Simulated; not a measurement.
# Phonon dispersion of K

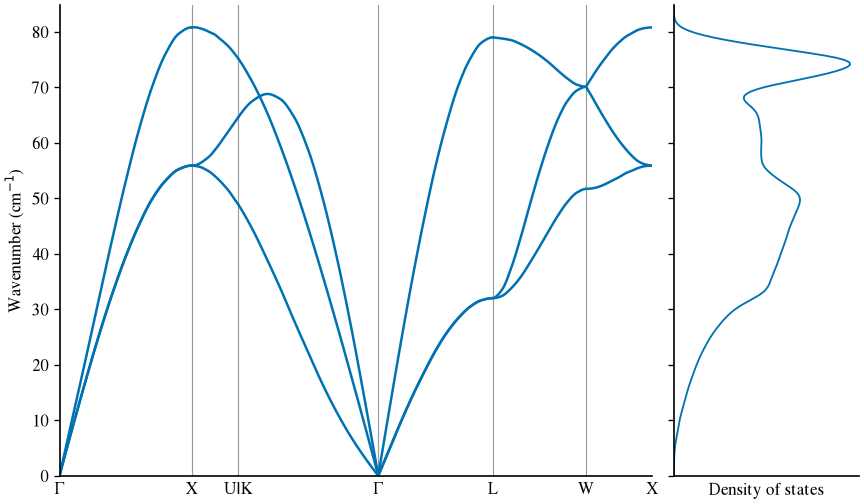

K in the cubic space group Fm3̄m, a = 6.579 Å. The phonons were computed with PBEsol from force constants that density-functional perturbation theory gave on 4 × 4 × 4 wavevectors (a plane-wave cutoff of 420 eV and 12 × 12 × 12 k-points), at the computed lattice constants. The density of states is smoothed a little.

The highest frequency on these lines is 80.8 cm⁻¹, at X. Along Γ–X, for example, the two lowest branches coincide: they are the transverse acoustic pair, which reaches 55.9 cm⁻¹ at X. With these modes the heat capacity at 300 K is 99 % of the Dulong–Petit value. The zero-point energy comes to 9.7 meV per atom.

```
point  frequencies (cm⁻¹)
    Γ            0.0 (3×)
    X     55.9 (2×), 80.8
 U, K    48.9, 64.6, 75.2
    L     32.0 (2×), 79.0
    W     51.7, 70.1 (2×)
```

This is not the usual form of K, which has the space group Im3̄m.

Measured cost: 71 s on 4 threads of Arm Neoverse V2, shared host (DFPT phonons, PBEsol, K, 1 atom, k-mesh 12×12×12, cutoff 420 eV, q-mesh 4×4×4).
